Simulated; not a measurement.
# Si on the Mg site in CaMg₃Si₄O₁₂: how the atoms around it move

Si on the Mg site in CaMg₃Si₄O₁₂, a crystal with space group C2: neutral, in a supercell of 80 atoms. The atoms were relaxed with PBEsol.

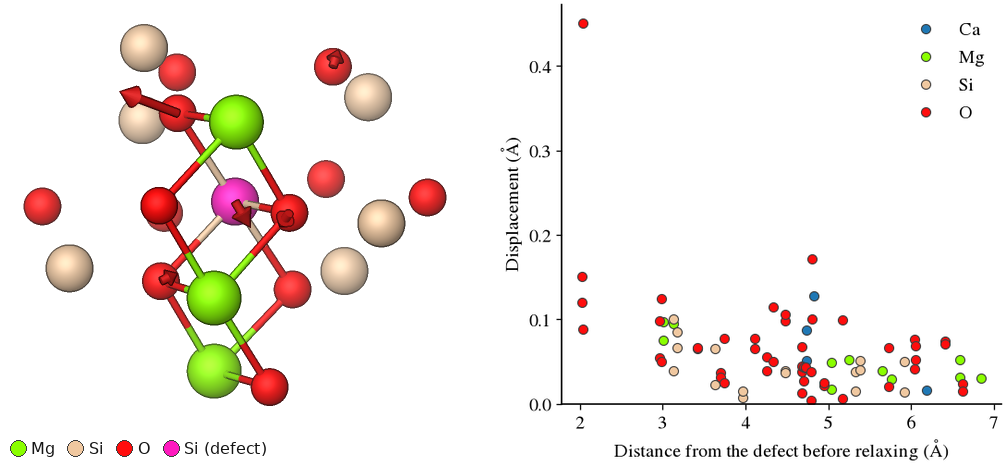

Left: the surroundings of the defect before relaxing, with arrows 3 times as long as the displacements. Right: how far each other atom moves.

The nearest neighbours of the Si atom are four O. Some of them move toward it and others away: O from 2.02–2.03 Å to 1.87–2.60 Å. Si itself leaves the site's centre by 0.19 Å. The largest displacement of another atom is 0.45 Å; beyond 4.8 Å, half the shortest distance between a defect and its periodic image, no atom moves by more than 0.18 Å.

Measured cost: 2.5 min on 4 threads of Arm Neoverse V1, shared host (relaxation of atoms, PBEsol, Ca4Mg11Si17O48, 80 atoms, k-mesh 1×1×1, cutoff 420 eV).
